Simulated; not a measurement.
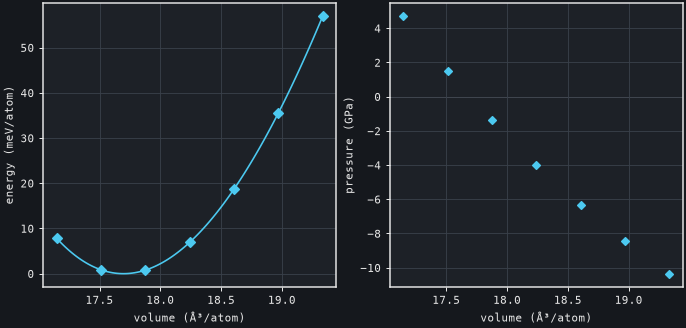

The figure shows the energy and pressure against volume for Hf₂AlSi, space group Amm2 (No. 38).

Cell as given: a = 3.828 Å, b = 5.385 Å, c = 5.385 Å, α = 41.09°, β = 90.00°, γ = 90.00°; 4 atoms.

Method: all-electron LAPW DFT, no spin polarisation; energies at scaled volumes of the given cell, shape and fractions fixed, counted from the fit's minimum, third-order Birch-Murnaghan fit. Level: PBEsol.

| setting | value |
| --- | --- |
| k mesh | 7×8×8 |
| occupations | Fermi–Dirac |
| smearing width | 0.05 eV |
| potentials | all electron LAPW, scalar relativistic |
| program settings | basis error eV/atom 0.001 |

### Give the fitted equation-of-state parameters.

A third-order Birch–Murnaghan fit gives V0 = 17.70 Å³/atom, B0 = 140 GPa and B′ = 4.0.

### How does the pressure vary with volume?

It falls from 4.71 GPa at volume 17.15 Å³/atom to −10.35 GPa at 19.34 Å³/atom, and changes sign near 17.70 Å³/atom.

Limits of the calculation: shape and atomic fractions are frozen while scaling, which makes layered, chain and framework solids too stiff.

Timing: the PBEsol equation of state behind this (4 atoms in its input) needed 11 min on 2 threads of AMD EPYC 7R43 (Zen 3). The host was shared with other jobs. The program was a development build.
